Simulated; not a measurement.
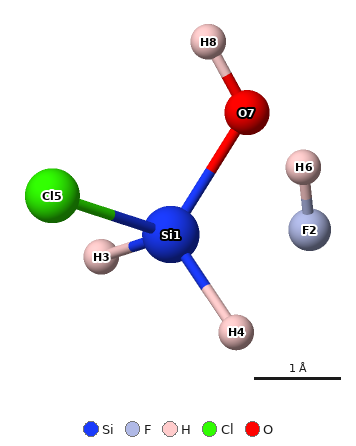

The structure as given in the input (ball-and-stick view, seen at an oblique angle; atoms are numbered from 1 in the order of the input). Bond lengths as drawn: Cl–Si 2.05 Å, F–H 0.86 Å, H–O 0.95 Å, H–Si 1.49 Å and O–Si 1.69 Å.

**SiH4ClOF: geometry relaxation (part 1 of 2)**

System: SiH4ClOF.
Method: RKS PBE0-D4/def2-TZVP.

The geometry is a transition state displaced along its imaginary mode. The reaction was set up to form Si1–O7 and F2–H6 and to break Si1–F2 and H6–O7 (atoms counted from 1 in the order of the input); sticks are drawn by distance alone. Figures and captions count atoms from 1; the log counts them from 0 in places.

### Log
```
Functional definition: PBE0
  name "PBE0"
  cite "Adamo & Barone, J. Chem. Phys. 110, 6158 (1999) doi:10.1063/1.478522"
  cite "Perdew, Burke & Ernzerhof, Phys. Rev. Lett. 77, 3865 (1996) doi:10.1103/PhysRevLett.77.3865"
  parent pbe
  parameter a = 0.25
  parameter kappa = 0.804
  parameter beta = 0.06672455060314922
  exchange = (1 - a)*pbe_x(kappa = kappa, mu = beta*pi^2/3) + a*exact_x
  correlation = pbe_c(beta = beta)
1019 factors; their error is unknown
mean field evaluation 1: about -25217.3882 eV, gradient 5.5e1 eV
mean field evaluation 2: about -25212.3563 eV, gradient 7.7e1 eV
mean field evaluation 4: about -25221.7634 eV, gradient 3.2e0 eV
mean field evaluation 8: about -25221.7763 eV, gradient 1.4e-2 eV
mean field evaluation 16: about -25221.8613 eV, gradient 2.7e-5 eV
mean field -25221.86125300 eV, -926.8863050560 hartree, gradient 2.7e-5 eV, S^2 0.000000; 0 other end points of the search recorded, 0 dependent functions left out
the calculation of the forces begins
reference -25221.86127991 eV, -926.8863060452 hartree; 26, 26 occupied and 134, 134 virtual orbitals, 1019 factors
relax step   1: F+E_penalty+E_count = -25221.98569650 eV  Δ(F+E_penalty+E_count) = +0.000e0 eV  max|allowed force component| = 6.710e0 eV/Å  Δτ_max = 0.0000 Å  (26 SCF iters, accepted)
these checks for a lower state are left out or cut short: starts, cluster_reference, orbital_swaps, neighbouring_geometries, increment
1019 factors; their error is unknown
mean field -25222.46337756 eV, -926.9084327254 hartree, gradient 1.2e-5 eV, S^2 0.000000; 0 other end points of the search recorded, 0 dependent functions left out
[... from here on the field's lines of each further geometry are left out, up to the last ...]
relax step   2: F+E_penalty+E_count = -25222.58647791 eV  Δ(F+E_penalty+E_count) = -6.008e-1 eV  max|allowed force component| = 1.042e0 eV/Å  Δτ_max = 0.1213 Å  (29 SCF iters, accepted)
relax step   3: F+E_penalty+E_count = -25222.72329887 eV  Δ(F+E_penalty+E_count) = -1.368e-1 eV  max|allowed force component| = 5.035e-1 eV/Å  Δτ_max = 0.1138 Å  (30 SCF iters, accepted)
relax step   4: F+E_penalty+E_count = -25222.78350483 eV  Δ(F+E_penalty+E_count) = -6.021e-2 eV  max|allowed force component| = 1.051e0 eV/Å  Δτ_max = 0.2000 Å  (28 SCF iters, accepted)
relax step   5: F+E_penalty+E_count = -25222.86389944 eV  Δ(F+E_penalty+E_count) = -8.039e-2 eV  max|allowed force component| = 4.306e-1 eV/Å  Δτ_max = 0.1954 Å  (29 SCF iters, accepted)
relax step   6: F+E_penalty+E_count = -25222.88365092 eV  Δ(F+E_penalty+E_count) = -1.975e-2 eV  max|allowed force component| = 3.005e-1 eV/Å  Δτ_max = 0.1386 Å  (29 SCF iters, accepted)
relax step   7: F+E_penalty+E_count = -25222.89531052 eV  Δ(F+E_penalty+E_count) = -1.166e-2 eV  max|allowed force component| = 2.014e-1 eV/Å  Δτ_max = 0.1636 Å  (29 SCF iters, accepted)
relax step   8: F+E_penalty+E_count = -25222.90728033 eV  Δ(F+E_penalty+E_count) = -1.197e-2 eV  max|allowed force component| = 1.094e-1 eV/Å  Δτ_max = 0.0975 Å  (29 SCF iters, accepted)
relax step   9: F+E_penalty+E_count = -25222.90604958 eV  Δ(F+E_penalty+E_count) = +1.231e-3 eV  max|allowed force component| = 9.602e-1 eV/Å  Δτ_max = 0.1965 Å  (27 SCF iters, rejected (line search))
relax step  10: F+E_penalty+E_count = -25222.91407850 eV  Δ(F+E_penalty+E_count) = -6.798e-3 eV  max|allowed force component| = 1.225e-1 eV/Å  Δτ_max = 0.0958 Å  (29 SCF iters, accepted)
relax step  11: F+E_penalty+E_count = -25222.91719580 eV  Δ(F+E_penalty+E_count) = -3.117e-3 eV  max|allowed force component| = 3.628e-1 eV/Å  Δτ_max = 0.0965 Å  (29 SCF iters, accepted)
relax step  12: F+E_penalty+E_count = -25222.91951853 eV  Δ(F+E_penalty+E_count) = -2.323e-3 eV  max|allowed force component| = 1.303e-1 eV/Å  Δτ_max = 0.1029 Å  (29 SCF iters, accepted)
relax step  13: F+E_penalty+E_count = -25222.92200353 eV  Δ(F+E_penalty+E_count) = -2.485e-3 eV  max|allowed force component| = 1.173e-1 eV/Å  Δτ_max = 0.0702 Å  (31 SCF iters, accepted)
relax step  14: F+E_penalty+E_count = -25222.92344456 eV  Δ(F+E_penalty+E_count) = -1.441e-3 eV  max|allowed force component| = 1.772e-1 eV/Å  Δτ_max = 0.0629 Å  (29 SCF iters, accepted)
relax step  15: F+E_penalty+E_count = -25222.92491502 eV  Δ(F+E_penalty+E_count) = -1.470e-3 eV  max|allowed force component| = 1.613e-1 eV/Å  Δτ_max = 0.0405 Å  (30 SCF iters, accepted)
relax step  16: F+E_penalty+E_count = -25222.92602112 eV  Δ(F+E_penalty+E_count) = -1.106e-3 eV  max|allowed force component| = 1.625e-1 eV/Å  Δτ_max = 0.0518 Å  (29 SCF iters, accepted)
relax step  17: F+E_penalty+E_count = -25222.92720781 eV  Δ(F+E_penalty+E_count) = -1.187e-3 eV  max|allowed force component| = 1.572e-1 eV/Å  Δτ_max = 0.0655 Å  (30 SCF iters, accepted)
relax step  18: F+E_penalty+E_count = -25222.92800406 eV  Δ(F+E_penalty+E_count) = -7.962e-4 eV  max|allowed force component| = 1.710e-1 eV/Å  Δτ_max = 0.0689 Å  (29 SCF iters, accepted)
relax step  19: F+E_penalty+E_count = -25222.92857731 eV  Δ(F+E_penalty+E_count) = -5.733e-4 eV  max|allowed force component| = 1.288e-1 eV/Å  Δτ_max = 0.0366 Å  (30 SCF iters, accepted)
relax step  20: F+E_penalty+E_count = -25222.92946476 eV  Δ(F+E_penalty+E_count) = -8.874e-4 eV  max|allowed force component| = 6.354e-2 eV/Å  Δτ_max = 0.0789 Å  (30 SCF iters, accepted)
relax step  21: F+E_penalty+E_count = -25222.92905134 eV  Δ(F+E_penalty+E_count) = +4.134e-4 eV  max|allowed force component| = 2.128e-1 eV/Å  Δτ_max = 0.1211 Å  (29 SCF iters, rejected (line search))
relax step  22: F+E_penalty+E_count = -25222.93013855 eV  Δ(F+E_penalty+E_count) = -6.738e-4 eV  max|allowed force component| = 4.967e-2 eV/Å  Δτ_max = 0.0596 Å  (29 SCF iters, accepted)
relax step  23: F+E_penalty+E_count = -25222.93018952 eV  Δ(F+E_penalty+E_count) = -5.097e-5 eV  max|allowed force component| = 1.693e-1 eV/Å  Δτ_max = 0.0978 Å  (29 SCF iters, accepted)
relax step  24: F+E_penalty+E_count = -25222.93075831 eV  Δ(F+E_penalty+E_count) = -5.688e-4 eV  max|allowed force component| = 4.717e-2 eV/Å  Δτ_max = 0.0206 Å  (31 SCF iters, accepted)
relax step  25: F+E_penalty+E_count = -25222.93096382 eV  Δ(F+E_penalty+E_count) = -2.055e-4 eV  max|allowed force component| = 3.389e-2 eV/Å  Δτ_max = 0.0140 Å  (31 SCF iters, accepted)
relax step  26: F+E_penalty+E_count = -25222.93140901 eV  Δ(F+E_penalty+E_count) = -4.452e-4 eV  max|allowed force component| = 8.853e-2 eV/Å  Δτ_max = 0.0799 Å  (29 SCF iters, accepted)
relax step  27: F+E_penalty+E_count = -25222.93138876 eV  Δ(F+E_penalty+E_count) = +2.025e-5 eV  max|allowed force component| = 1.755e-1 eV/Å  Δτ_max = 0.0943 Å  (29 SCF iters, rejected (line search))
relax step  28: F+E_penalty+E_count = -25222.93148406 eV  Δ(F+E_penalty+E_count) = -7.505e-5 eV  max|allowed force component| = 4.768e-2 eV/Å  Δτ_max = 0.0120 Å  (30 SCF iters, accepted)
relax step  29: F+E_penalty+E_count = -25222.93179376 eV  Δ(F+E_penalty+E_count) = -3.097e-4 eV  max|allowed force component| = 8.284e-2 eV/Å  Δτ_max = 0.0726 Å  (29 SCF iters, accepted)
relax step  30: F+E_penalty+E_count = -25222.93193168 eV  Δ(F+E_penalty+E_count) = -1.379e-4 eV  max|allowed force component| = 3.579e-2 eV/Å  Δτ_max = 0.0190 Å  (30 SCF iters, accepted)
relax step  31: F+E_penalty+E_count = -25222.93200359 eV  Δ(F+E_penalty+E_count) = -7.191e-5 eV  max|allowed force component| = 1.461e-2 eV/Å  Δτ_max = 0.0396 Å  (30 SCF iters, accepted)
relax step  32: F+E_penalty+E_count = -25222.93206529 eV  Δ(F+E_penalty+E_count) = -6.171e-5 eV  max|allowed force component| = 9.506e-3 eV/Å  Δτ_max = 0.0235 Å  (30 SCF iters, accepted)
relax step  33: F+E_penalty+E_count = -25222.93207722 eV  Δ(F+E_penalty+E_count) = -1.192e-5 eV  max|allowed force component| = 6.956e-3 eV/Å  Δτ_max = 0.0090 Å  (31 SCF iters, accepted)
the calculation of the forces begins
reference -25222.81855747 eV, -926.9214853465 hartree; 26, 26 occupied and 134, 134 virtual orbitals, 1019 factors
relax step  34: F+E_penalty+E_count = -25222.93208178 eV  Δ(F+E_penalty+E_count) = -4.568e-6 eV  max|allowed force component| = 4.965e-3 eV/Å  Δτ_max = 0.0036 Å  (32 SCF iters, accepted)
1019 factors; their error is unknown
mean field evaluation 256: about -25222.7324 eV, gradient 1.2e-1 eV
```

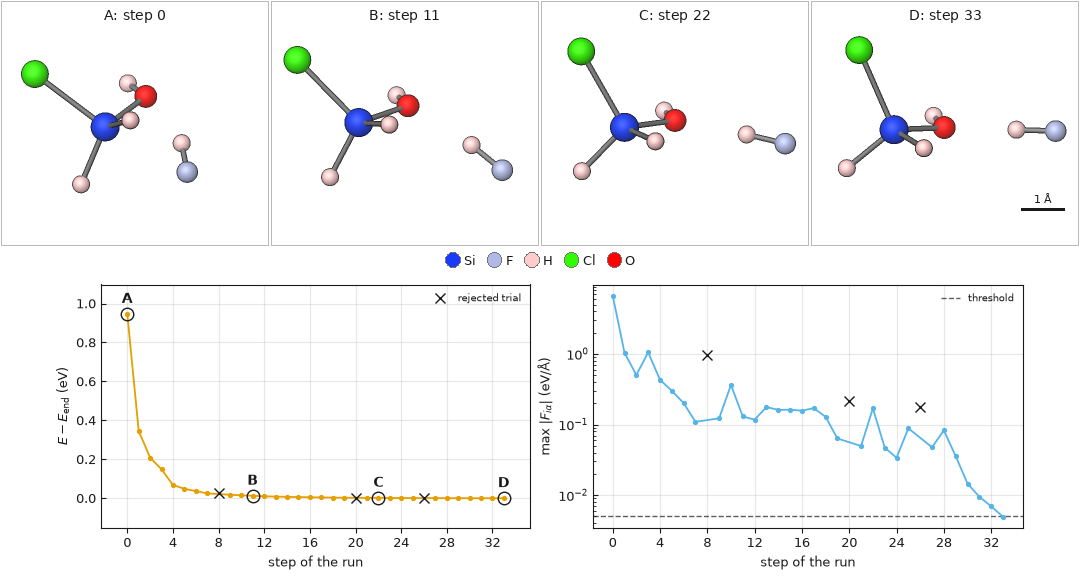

Frames of the relaxation (ball-and-stick view, seen at a tilt) above the curves, on which the letters mark them (the first geometry is step 0 here and step 1 in the log).

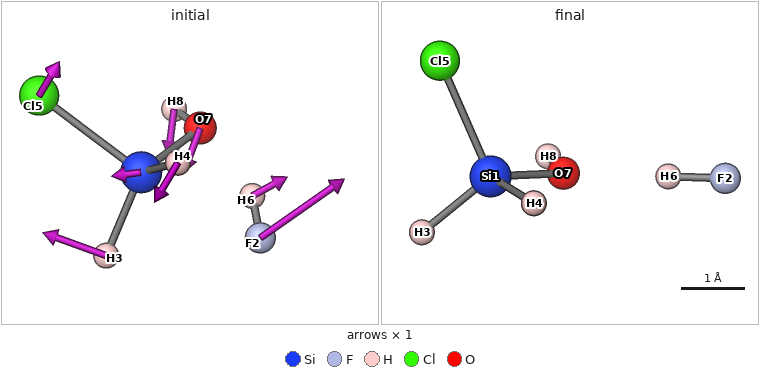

Before (left) and after (right) the relaxation, at one scale (ball-and-stick view, seen at a tilt). The pink arrows give the displacements, at true length. The atom that moves furthest after the best rigid fit is F2 (1.68 Å). Largest moves by element: F 1.68 Å, H 1.10 Å, O 0.77 Å, Cl 0.73 Å, Si 0.50 Å. Among the contacts that change: F2–H6 0.855 → 0.936 Å, Si1–O7 1.692 → 1.652 Å, Si1–H4 1.488 → 1.472 Å, Si1–H3 1.488 → 1.478 Å. Among the angles that change: Cl5–Si1–O7 100.6° → 110.5°, H4–Si1–O7 112.9° → 105.3°, H3–Si1–O7 115.3° → 110.4°. The energy falls by 0.946 eV in 33 geometry steps. Largest force component: 6.7 eV/Å at the start, 0.005 eV/Å at the end. The line search rejected the trial steps at points 8, 20, 26 (counted from 0) and went back. (Atoms are counted from 1 in the order of the input.)

```
mean field -25222.81853036 eV, -926.9214843504 hartree, gradient 6.5e-5 eV, S^2 0.000000; 1 other end points of the search recorded, 0 dependent functions left out
the calculation of the forces begins
reference -25222.81855747 eV, -926.9214853465 hartree; 26, 26 occupied and 134, 134 virtual orbitals, 1019 factors
Total energy: -25222.93210889 eV, -926.9256582842 hartree
Atom 0 at    -0.582668     0.826110    -0.271891 Å, force    -0.000803    -0.003095     0.000962 eV/Å
Atom 1 at     0.512644    -2.620713     0.965452 Å, force    -0.000617    -0.001334     0.000721 eV/Å
Atom 2 at    -0.745772     1.404612    -1.621860 Å, force     0.000994     0.000353     0.000064 eV/Å
Atom 3 at    -1.766847     0.097477     0.210959 Å, force     0.000528    -0.000313    -0.000192 eV/Å
Atom 4 at    -0.157830     2.372936     0.994728 Å, force     0.000587    -0.000366    -0.000589 eV/Å
Atom 5 at     0.579144    -1.797081     0.525103 Å, force     0.000617     0.001357    -0.000682 eV/Å
Atom 6 at     0.642769    -0.281306    -0.262859 Å, force    -0.001348     0.004966     0.000004 eV/Å
Atom 7 at     1.518561    -0.002135    -0.539531 Å, force     0.000043    -0.001568    -0.000289 eV/Å
Dipole moment:     0.109963     0.563930    -0.491368 e Å
```

### Trajectory as extended XYZ (Å, eV, eV/Å), 34 frames, from step=1 to step=34
```
8
Properties=species:S:1:pos:R:3:forces:R:3 step=1 energy=-25221.98570
Si   -0.4943    0.3914   -0.0699   -0.2179   0.5588  -0.0801
F    -0.2031   -1.8105   -0.1634   -6.7098  -4.7977  -2.6224
H    -0.7551    0.2017   -1.5221    0.0860  -0.0193   0.2952
H    -1.6038    0.0374    0.8570    0.3702   0.0056  -0.1790
Cl   -0.2499    2.4162    0.1136   -0.0655   0.6026   0.0089
H     0.4944   -1.3974    0.1087    6.1149   2.1880   2.1849
O     1.0132   -0.1528    0.4714    0.2205   1.0746   0.4068
H     1.7988    0.3139    0.2047    0.2017   0.3874  -0.0144
8
Properties=species:S:1:pos:R:3:forces:R:3 step=2 energy=-25222.58648
Si   -0.4765    0.4224   -0.0697   -0.0428   0.7839   0.0471
F    -0.2823   -1.8989   -0.1887   -1.0244  -1.0419  -0.3910
H    -0.7373    0.2035   -1.5055    0.0730   0.0007   0.0919
H    -1.5482    0.0373    0.8651    0.1433   0.0157  -0.0316
Cl   -0.2909    2.4875    0.0938   -0.0113  -0.1076  -0.0130
H     0.5052   -1.4706    0.0997    1.0019  -0.1917   0.2674
O     1.0230   -0.1414    0.4673   -0.1264   0.4449   0.0176
H     1.8070    0.3602    0.2381   -0.0132   0.0960   0.0115
8
Properties=species:S:1:pos:R:3:forces:R:3 step=3 energy=-25222.72330
Si   -0.4834    0.4749   -0.0721    0.3118   0.5035   0.1324
F    -0.2755   -2.0124   -0.1836    0.3428  -0.1822   0.0775
H    -0.7339    0.2469   -1.5019   -0.0190  -0.0879  -0.0115
H    -1.5285    0.0765    0.8753   -0.0145  -0.0672  -0.0039
Cl   -0.3019    2.5354    0.0850    0.0220  -0.1306   0.0109
H     0.5368   -1.5720    0.0926   -0.4311  -0.4421  -0.1589
O     1.0011   -0.1374    0.4433   -0.1136   0.4316  -0.0753
H     1.7853    0.3882    0.2615   -0.0984  -0.0252   0.0288
8
Properties=species:S:1:pos:R:3:forces:R:3 step=4 energy=-25222.78350
Si   -0.4413    0.5887   -0.0611   -0.7541  -0.7587  -0.1954
F    -0.2684   -2.2110   -0.2063    0.3914   0.1513   0.1540
H    -0.6979    0.2507   -1.4748   -0.0626   0.0805   0.0124
H    -1.4587    0.0893    0.8833   -0.0209   0.0723  -0.0922
Cl   -0.3317    2.5834    0.0772    0.1093   1.0076   0.0815
H     0.4537   -1.6694    0.0784   -0.2317  -0.3957  -0.1329
O     0.9843   -0.0714    0.4209   -0.4821  -0.6404   0.3398
H     1.7600    0.4396    0.2826    1.0508   0.4831  -0.1672
8
Properties=species:S:1:pos:R:3:forces:R:3 step=5 energy=-25222.86390
Si   -0.4787    0.6458   -0.0686   -0.0523  -0.3075  -0.0263
F    -0.1664   -2.3748   -0.1760    0.4306   0.2600   0.1607
H    -0.7566    0.3313   -1.4825   -0.0461   0.0834  -0.0227
H    -1.5144    0.1605    0.8579   -0.0418   0.0581  -0.0122
Cl   -0.2905    2.6717    0.1000    0.0483   0.1290   0.0262
H     0.5184   -1.7814    0.0926   -0.3897  -0.2745  -0.1503
O     0.9375   -0.0803    0.3996    0.3079   0.3110  -0.0021
H     1.7507    0.4272    0.2771   -0.2569  -0.2595   0.0267
8
Properties=species:S:1:pos:R:3:forces:R:3 step=6 energy=-25222.88365
Si   -0.4992    0.6637   -0.0723    0.0700  -0.0192   0.0102
F    -0.0650   -2.4672   -0.1561    0.3005   0.2610   0.1291
H    -0.7912    0.3954   -1.4956   -0.0011   0.0055   0.0420
H    -1.5600    0.2147    0.8475    0.0357  -0.0103  -0.0364
Cl   -0.2585    2.6923    0.1173    0.0279  -0.0367   0.0142
H     0.5376   -1.7918    0.1094   -0.2650  -0.2452  -0.1171
O     0.9065   -0.0893    0.3979   -0.1695   0.0992  -0.0199
H     1.7299    0.3823    0.2520    0.0015  -0.0544  -0.0221
8
Properties=species:S:1:pos:R:3:forces:R:3 step=7 energy=-25222.89531
Si   -0.5217    0.7196   -0.0852   -0.0191  -0.2014   0.0029
F     0.0367   -2.5754   -0.0874    0.1226   0.0439   0.0348
H    -0.7992    0.4879   -1.5159   -0.0515   0.0520  -0.0152
H    -1.5863    0.2390    0.8129   -0.0284   0.0477  -0.0394
Cl   -0.2275    2.7247    0.1732    0.0105   0.0693   0.0188
H     0.5630   -1.8347    0.1399   -0.1419  -0.0018  -0.0278
O     0.8462   -0.0936    0.3686    0.1019   0.0431   0.0373
H     1.6889    0.3324    0.1941    0.0059  -0.0528  -0.0115
8
Properties=species:S:1:pos:R:3:forces:R:3 step=8 energy=-25222.90728
Si   -0.5313    0.7299   -0.0941   -0.0488  -0.0605  -0.0081
F     0.1137   -2.6071   -0.0367    0.0922   0.0479   0.0425
H    -0.8055    0.5522   -1.5337   -0.0183   0.0248  -0.0078
H    -1.6139    0.2392    0.7761    0.0011   0.0240  -0.0215
Cl   -0.2156    2.7251    0.2243   -0.0018   0.0294   0.0132
H     0.5550   -1.8084    0.1824   -0.1094  -0.0539  -0.0450
O     0.8236   -0.1066    0.3541    0.0448   0.0115   0.0425
H     1.6740    0.2757    0.1277    0.0401  -0.0231  -0.0158
8
Properties=species:S:1:pos:R:3:forces:R:3 step=9 energy=-25222.90605 accepted=F
Si   -0.5395    0.7658   -0.1142   -0.1073   0.0441  -0.0021
F     0.2371   -2.6998    0.0848    0.3094   0.9602   0.1699
H    -0.8004    0.6823   -1.5689    0.0424   0.0024   0.0549
H    -1.6461    0.2421    0.7070    0.0383  -0.0033  -0.0239
Cl   -0.2243    2.7385    0.3296    0.0140  -0.0309  -0.0095
H     0.5269   -1.7993    0.2380   -0.2809  -0.9328  -0.1585
O     0.7915   -0.1184    0.3175    0.3051   0.1034  -0.1473
H     1.6548    0.1887    0.0062   -0.3211  -0.1431   0.1166
8
Properties=species:S:1:pos:R:3:forces:R:3 step=10 energy=-25222.91408
Si   -0.5371    0.7428   -0.1029    0.0094   0.0311  -0.0120
F     0.1721   -2.6424    0.0305   -0.0174  -0.1225  -0.0156
H    -0.8016    0.6195   -1.5519    0.0069  -0.0060   0.0235
H    -1.6330    0.2365    0.7404    0.0159  -0.0035  -0.0105
Cl   -0.2195    2.7292    0.2762   -0.0045  -0.0141   0.0093
H     0.5431   -1.8018    0.2041    0.0127   0.0936   0.0237
O     0.8101   -0.1138    0.3380    0.0316   0.0614  -0.0302
H     1.6659    0.2298    0.0657   -0.0546  -0.0401   0.0118
```

The PBE0-D4/def2-TZVP run behind this (8 atoms in its input) took 48 s of wall time on 4 threads of Arm Neoverse V2. Launch command: `dft run in.yaml --threads 4 --pin off --events-out ev --progress --plain --max-ram 9574MiB`. The host was shared, so the time is rough. The program was a development build.
